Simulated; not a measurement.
# O_i (4-fold void) in SiO2 (P4_2/mnm), charge −1, part 2 of 2

How does the lattice of SiO2 (P4_2/mnm) respond to O_i (4-fold void) at charge −1, and which states lie at the filling edge? The model is a cell of 96 host atoms with 1 O put in.

Plane-wave PAW DFT, r2SCAN; relaxation and single points of a defect supercell at fixed charge in a uniform background.

So far: Set-up; Geometry, r2SCAN.

### 2. Geometry, r2SCAN (continued)

Level of this step: plane-wave PAW DFT, r2SCAN; relaxation of all atoms of a defect supercell at fixed charge in a uniform background; PAW set soft_1.

Relaxation path:

| step | energy less that of the first step (eV) | largest force component (eV/Å) |
| --- | --- | --- |
| 1 | 0.0000 | 10.5660 |
| 2 | -8.6733 | 5.4187 |
| 3 | -12.1402 | 2.6294 |
| 4 | -13.2225 | 1.0677 |
| 5 | -13.6187 | 1.3230 |
| 6 | -13.8742 | 0.5448 |
| 7 | -13.9116 | 0.7393 |
| 8 | -14.0161 | 0.9308 |
| 9 | -14.2573 | 0.2854 |
| 10 | -14.2666 | 0.0595 |
| 11 | -14.2671 | 0.0187 |

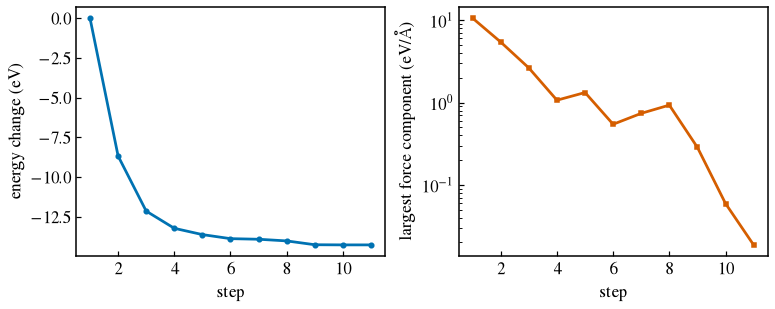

Energy and largest force along the relaxation.

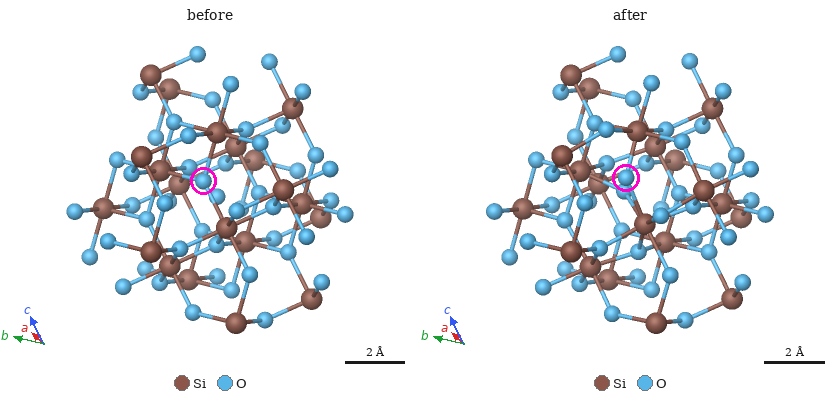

Before and after: the atoms that start within 5 Å of the centre. O89, which moves most, is ringed if it is among them.

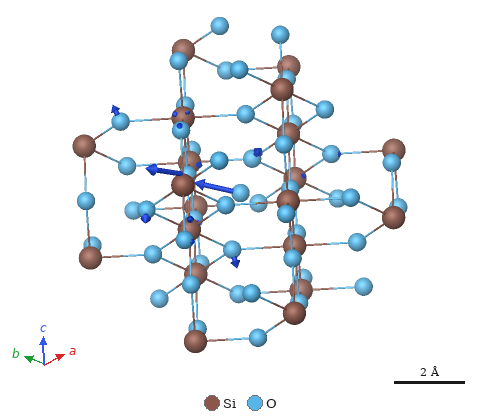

Displacements in the relaxation from the typed sites near the centre, exaggerated; the longest in the cell stands for 0.89 Å.

The atoms that moved most (Å, from the sites as typed, ahead of the random displacement):

| atom | dx | dy | dz | length |
| --- | --- | --- | --- | --- |
| O89 | 0.390 | -0.577 | -0.556 | 0.891 |
| O97 | 0.685 | -0.406 | -0.102 | 0.803 |
| O83 | -0.194 | -0.126 | 0.082 | 0.246 |
| O22 | -0.151 | -0.174 | -0.068 | 0.240 |
| O70 | 0.053 | 0.213 | 0.090 | 0.237 |
| O47 | 0.194 | 0.077 | -0.077 | 0.223 |
| Si85 | 0.093 | 0.113 | 0.007 | 0.147 |
| Si87 | -0.062 | 0.069 | 0.073 | 0.118 |

The largest force component ends at 0.0187 eV/Å, within the tolerance of 0.02 eV/Å. The energy fell by 14.27 eV, counted from the randomly displaced start.

Neighbours of O97 at the end:

| atom | distance (Å) |
| --- | --- |
| Si87 | 1.656 |
| Si85 | 1.772 |
| O89 | 1.787 |
| O70 | 2.092 |
| O83 | 2.142 |
| O78 | 2.306 |
| O68 | 2.412 |
| Si16 | 2.468 |
| O69 | 2.522 |

Among the bonds that opened: O89–Si87 1.76 to 2.47 Å.

Among the atoms that came to bonding distance: Si87–O97 1.66 Å (from 2.20).

### 3. Single point

The relaxed structure is kept and the sampling changed to a 2×2×2 shifted mesh. This run also reports how far each state near the gap is spread, and the spin density at the nuclei.

The sampling is now a 2×2×2 shifted mesh.

The input, qm1_M1.point/input.yaml:

```yaml
crystal:
  checkpoint: "../qm1_M1.relax.run"
  host: checkpoint
total_charge: -1
basis:
  ecutwfc: 500
  xc_grid: 2
hamiltonian:
  xc: r2scan
  pseudopotentials: { kind: paw, paw: { folder: soft_1 } }
kpoints:
  mp_grid: { grid: [2, 2, 2], shift: [0.5, 0.5, 0.5] }
magnetization:
  spin_polarized: true
  initial_magnetization: 1
  spin_locking: { lock_magnetization: hard }
scf:
  occupations: { method: fermi_dirac, width: 0.01 }
  max_iter: 80
output:
  forces: true
  eigenvalues: true
  charged_corrections:
    epsilon: [3.41, 3.41, 3.58]
    static_epsilon: [11.6, 11.6, 9.01]
    defect_position: [0.6875, 0.4375, 0.5625]
  eigenstates: { localisation: true }
  populations: true
  efg: {}
checkpoint:
  read: "../qm1_M1.relax.run"
  write: "../qm1_M1.point.run"
  compress: false
  write_wavefunctions: false
  write_every: 100000
```

On the command line:

```sh
$ dft run input.yaml --threads 4 --pin off --max-ram 15073MiB --backend cpu --events-out ev --progress --plain --runs-dir out
```

Numbers of over 12 decimals in the logs are rounded to 6 here.

Log:

```text
[...]
crystal.checkpoint: the structure is that of <dir>, a `relax` run, at its step 11: its result, under r2scan at a charge of -1 e; 97 atoms read, 0 with a starting moment; crystal.structure_sha256 for this input is
[...]
Crystal: 97 atoms, lattice volume = 747.688 Å³
Basis set: ecut = 500 eV, 18959 PW (Γ), exchange–correlation on 150×150×180 points (8 copies of the dense FFT grid, shifted against one another)
Bands: 357, of which v1, the nominal top of the filled ones, is band 260 counted from 1 (259 counted from 0)
Symmetry: 1 space group operations
[...]
k-points: 4 of 8 (time reversal used)
[...]
Stability of the state it starts from, as read at its close in the collinear treatment: not read, because the mixer in use, unlike msr1, does not test its closes by its own steps (another_mixer); its run was given moments
Starting moments: Σ|m| = 1 μB on 97 of 97 sites; this step starts from the density that it was given
[...]
SCF iter   7: F=-57496.225709 eV  HF=-57496.225709 eV  |F-HF|=1.70e-9  |Δ(HF+E_count)|=   4.93e-8  Δρ=1.43e-6 (↑1.22e-6 ↓1.43e-6)  dr2=2.38e-8  dr2_τ=6.55e-10  dr2_m=1.25e-9  M=1.000 μB ∫|m|=1.131 μB  ethr=1.93e-11  ⟨swp⟩=4.5  Hψ=7406  notcnv=0
SCF 1 converged in 7 iterations: F = -57496.225709 eV  dr2 = 2.38e-8
[...]
this state was not tested for a lower state beside it, because the mixer in use, unlike msr1, does not test its closes by its own steps (another_mixer; see scf.mixing.algorithm and scf.lower_state_search)
SCF converged after 7 iterations
Magnetization: 1.0000 μB (260.0000 up, 259.0000 down)
Absolute magnetization: 1.1321 μB (∫|ρ↑−ρ↓|, with the PAW one-centre terms)
[...]
Per-site moments (μB) at R_I (Å): [(-3.0182115152387105e-6, 0.721446), (1.2240915318762399e-5, 0.723290), (-4.57431529742107e-6, 0.702197), [... 94 left out ...]
Free energy (F): -57496.225709 eV
[...]
Internal energy: -57496.225709 eV  (E = F + TS)
E sigma→0 (E₀):  -57496.225709 eV
Fermi energy:    12.904076 (↑ 14.385537, ↓ 12.231450) eV
[...]
--- Forces (eV/Å), atoms counted from 1 ---
  atom   1  Si     0.00019649     0.00024642     0.00087341
  atom   2  Si     0.00086763     0.00298918     0.00280519
  [... 21 atoms left out ...]
  atom  24  O     -0.02821501     0.01994959    -0.00432551
  [... 27 atoms left out ...]
  atom  52  Si    -0.00161326     0.00817656    -0.00854171
  [... 9 atoms left out ...]
  atom  62  Si    -0.00363493    -0.00534202    -0.00651667
  [... 5 atoms left out ...]
  atom  68  O      0.02254339     0.03089415    -0.00059601
  atom  69  O      0.01775874    -0.01674229     0.01080558
  atom  70  O      0.02700461    -0.01862905    -0.00314222
  [... 12 atoms left out ...]
  atom  83  O     -0.02529488    -0.03823067    -0.00708805
  [... 1 atom left out ...]
  atom  85  Si     0.00566336    -0.00718583    -0.00985641
  [... 1 atom left out ...]
  atom  87  Si     0.00138493    -0.00235684    -0.00535446
  [... 9 atoms left out ...]
  atom  97  O      0.00449589     0.04331262     0.01340696
  max |Σ_I F_I| component: 3.62e-3 eV/Å
--- PAW observables at the nuclei: V_zz in 10²¹ V/m², potentials from the cell's mean, atoms counted from 1 ---
  [... 46 lines on atoms farther from the defect left out ...]
  atom  24  O  V_zz =   -11.482400   η = 0.1617   by run symmetry: allowed
            electrostatic potential = -626.355957 V   contact ρ = 2152.598665 e/Å³   contact ρ_s (e/Å³): all electrons -0.021795, valence -0.024506
  [... 54 lines on atoms farther from the defect left out ...]
  atom  52  Si V_zz =    -1.655052   η = 0.7388   by run symmetry: allowed
[...]
atom  62  Si V_zz =    -1.846366   η = 0.9492   by run symmetry: allowed
[...]
atom  68  O  V_zz =   -11.935478   η = 0.1512   by run symmetry: allowed
[...]
atom  69  O  V_zz =   -11.541087   η = 0.1701   by run symmetry: allowed
[...]
atom  70  O  V_zz =   -11.138195   η = 0.1978   by run symmetry: allowed
[...]
atom  83  O  V_zz =   -12.042653   η = 0.3639   by run symmetry: allowed
[...]
atom  85  Si V_zz =    -1.350634   η = 0.1220   by run symmetry: allowed
[...]
atom  87  Si V_zz =    -4.107380   η = 0.9357   by run symmetry: allowed
[...]
atom  97  O  V_zz =   -10.001072   η = 0.3517   by run symmetry: allowed
[...]
F Makov-Payne    = n/a  (the rows are of the electrons' constant alone; dft place-levels tells what screens the charge)
[...]
--- Band table (eV; the first three rows and the last of 8) ---
[...]
[... further k-points left out ...]
--- Löwdin populations: 97 sites ---
  site symbol       q [e]    m [muB]
     0     Si      2.3447    -0.0000
     1     Si      2.3473     0.0000
  [... 21 atoms left out ...]
    23      O      6.7290    -0.0016
  [... 27 atoms left out ...]
    51     Si      2.3486    -0.0004
  [... 9 atoms left out ...]
    61     Si      2.3452    -0.0009
  [... 5 atoms left out ...]
    67      O      6.7262     0.0024
    68      O      6.7339    -0.0011
    69      O      6.7290     0.0213
  [... 12 atoms left out ...]
    82      O      6.7375     0.0094
  [... 1 atom left out ...]
    84     Si      2.3451    -0.0128
  [... 1 atom left out ...]
    86     Si      2.3393    -0.0095
  [... 9 atoms left out ...]
    96      O      6.6185     0.4867
  spilling = 0.012008 (of n_electrons = 519.000000)
```

The job ended after 5 min (4 threads of Arm Neoverse V2, shared host; peak memory 6.8 GiB; 18 min of CPU time).

Under r2SCAN at a 2×2×2 shifted mesh the largest force component on this structure is 0.04 eV/Å.

From eigenstates.tsv, first k-point; energies on the run's zero. The participation number counts the atoms that a state is spread over, of 97; bands count from 0.

| spin | band | energy (eV) | occupation | participation | largest share on | share |
| --- | --- | --- | --- | --- | --- | --- |
| down | 253 | 9.338 | 1.00 | 30.0 | O79 | 0.14 |
| down | 254 | 9.472 | 1.00 | 48.6 | O79 | 0.05 |
| down | 255 | 9.703 | 1.00 | 14.7 | O89 | 0.13 |
| down | 256 | 10.027 | 1.00 | 57.6 | O97 | 0.04 |
| down | 257 | 10.202 | 1.00 | 8.2 | O97 | 0.26 |
| down | 258 | 10.285 | 1.00 | 7.4 | O89 | 0.26 |
| down | 259 | 14.095 | 0.00 | 2.9 | O89 | 0.42 |
| down | 260 | 17.056 | 0.00 | 88.3 | Si73 | 0.02 |
| down | 261 | 18.262 | 0.00 | 76.0 | Si85 | 0.04 |
| down | 262 | 18.462 | 0.00 | 43.6 | Si85 | 0.09 |
| down | 263 | 18.524 | 0.00 | 67.8 | Si28 | 0.04 |
| up | 254 | 9.398 | 1.00 | 37.9 | O79 | 0.08 |
| up | 255 | 9.530 | 1.00 | 47.5 | O83 | 0.06 |
| up | 256 | 9.922 | 1.00 | 13.3 | O97 | 0.18 |
| up | 257 | 10.027 | 1.00 | 17.5 | O89 | 0.13 |
| up | 258 | 10.111 | 1.00 | 17.4 | O22 | 0.16 |
| up | 259 | 11.715 | 1.00 | 3.2 | O97 | 0.39 |
| up | 260 | 17.045 | 0.00 | 88.2 | Si85 | 0.02 |
| up | 261 | 18.255 | 0.00 | 73.0 | Si85 | 0.04 |
| up | 262 | 18.447 | 0.00 | 41.8 | Si85 | 0.09 |
| up | 263 | 18.516 | 0.00 | 63.8 | Si16 | 0.04 |
| up | 264 | 18.567 | 0.00 | 62.7 | Si73 | 0.04 |

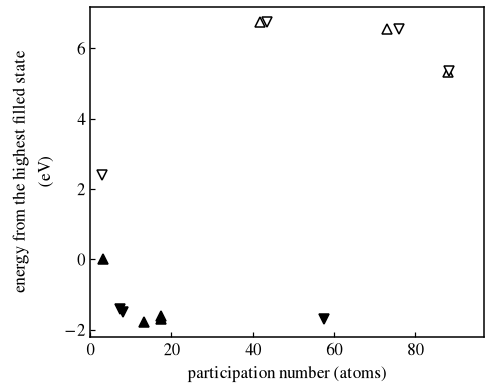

States next to the filling edge at the first k-point: energy against spread. Filled marks are occupied, open marks empty; triangles up and down are the spins.

Under r2SCAN at the first k-point of a 2×2×2 shifted mesh, the highest filled state is spin up, spread over 3 of 97 atoms, and the lowest empty one, 2.38 eV above it, is spin down, spread over 3 of 97 atoms.

Löwdin populations of the atoms near the centre, and their excess over far atoms of the same element, which can also hold differences between inequivalent host sites (the log counts sites from 0):

| atom | distance from the centre (Å) | electrons | excess |
| --- | --- | --- | --- |
| O97 | 0.80 | 6.619 | -0.121 |
| O68 | 1.68 | 6.726 | -0.013 |
| O83 | 1.88 | 6.737 | -0.002 |
| O70 | 1.88 | 6.729 | -0.010 |
| Si85 | 2.09 | 2.345 | -0.001 |
| Si87 | 2.16 | 2.339 | -0.007 |
| Si52 | 2.20 | 2.349 | 0.002 |
| Si62 | 2.20 | 2.345 | -0.001 |

The largest moments in the atoms' spheres: O89 0.40, O97 0.40, O47 0.02, O70 0.02, O83 0.01, O22 0.01 μB.

Contact couplings A = (2/3) μ0 ge μB gN μN ρs / (2S h), for each element's most abundant magnetic isotope:

| atom | isotope | distance from the centre (Å) | contact spin density (e/Å³) | A (MHz) |
| --- | --- | --- | --- | --- |
| O97 | 17O | 0.80 | 0.687 | -61.7 |
| O89 | 17O | 2.49 | 0.683 | -61.4 |
| Si85 | 29Si | 2.09 | -0.196 | 25.8 |
| O47 | 17O | 4.30 | 0.104 | -9.3 |
| O70 | 17O | 1.88 | 0.103 | -9.3 |
| Si16 | 29Si | 2.97 | -0.0614 | 8.1 |
| Si87 | 29Si | 2.16 | -0.0613 | 8.1 |
| O91 | 17O | 3.03 | -0.0569 | 5.1 |
| O48 | 17O | 3.62 | -0.0283 | 2.5 |
| O69 | 17O | 2.49 | -0.0282 | 2.5 |

From the caveats of place-levels on the r2SCAN run of this state at a 2×2×2 shifted mesh, each cut to its opening words:

- charge −1 (1 μB): it parts from the run at its places by a charge that spreads by about 1.6 Å along one vector (1.4 Å or more is wide), by its potential at epsilon [3.41, 3.41, [...]
- charge −1 (1 μB): its displacements don't fall off away from the defect: farther atoms stand 0.017 Å off the host's places
- charge −1 (1 μB): flagged: stability check not made

### 4. Outcome

```
charge                                                                 : −1
total moment                                                           : 1.00 μB, locked in the input
energy gained in the first finished relaxation of this state as set up : 14.27 eV, from the start as set up
largest displacement from the places given at the start                : 0.89 Å
neighbours of O97                                                      : Si 1.66, Si 1.77, O 1.79, O 2.09, O 2.14, O 2.31 Å
highest filled state at the first k-point                              : spin up, spread over 3 of 97 atoms
lowest empty state at the first k-point                                : 2.38 eV above it, spin down, spread over 3 of 97 atoms
largest moment in an atom's sphere                                     : 0.40 μB on O89; 1 other comes within a tenth of that
largest contact hyperfine coupling                                     : -62 MHz (17O, O97)
```

In words: At charge −1 the cell relaxes by 14.27 eV from its start (a figure that depends in part on that start) in its first finished relaxation; after the last one (r2SCAN) atoms stand up to 0.89 Å from the places given at the start; at the first k-point the highest filled state is spread over 3 of 97 atoms and the lowest empty one lies 2.38 eV above it. place-levels (r2SCAN) holds charge −1 at 1 μB, and puts (0/−1) at 3.35 eV (no change of the lowest state) and (−1/−2) at 3.28 eV (no change of the lowest state) above the valence top, with a gap of 6.53 eV. The energy fell by 14.267 eV from the randomly displaced start; against the sites as typed, O89 ends farthest off, by 0.89 Å. O97 ends 0.80 Å from where it was put, so the defect's name tells the start alone. Against a neutral run at the same places, place-levels reads the difference in charge as wide (1.62 Å where it is widest against the cell, wide from 1.37 Å); the carrier so read can be that of either run. Limits: r2SCAN makes the gap too small and tends to spread out bound carriers.

[Logs are printed without paths, hosts, clocks, repeated set-up lines and the standing remarks that a program may print on its own settings, such as how far it seeks lower states.]

[Hosts, paths, dates, database ids (printed as entryN), source tags and the programs' standing remarks are cut or masked in the printed files.]

[A defect's name tells the site on which it was built; relaxed atoms can leave that site.]

[For some hosts the program warned that the k-mesh of the response run may be too coarse for force constants and the static dielectric constant; such warnings are not shown here.]
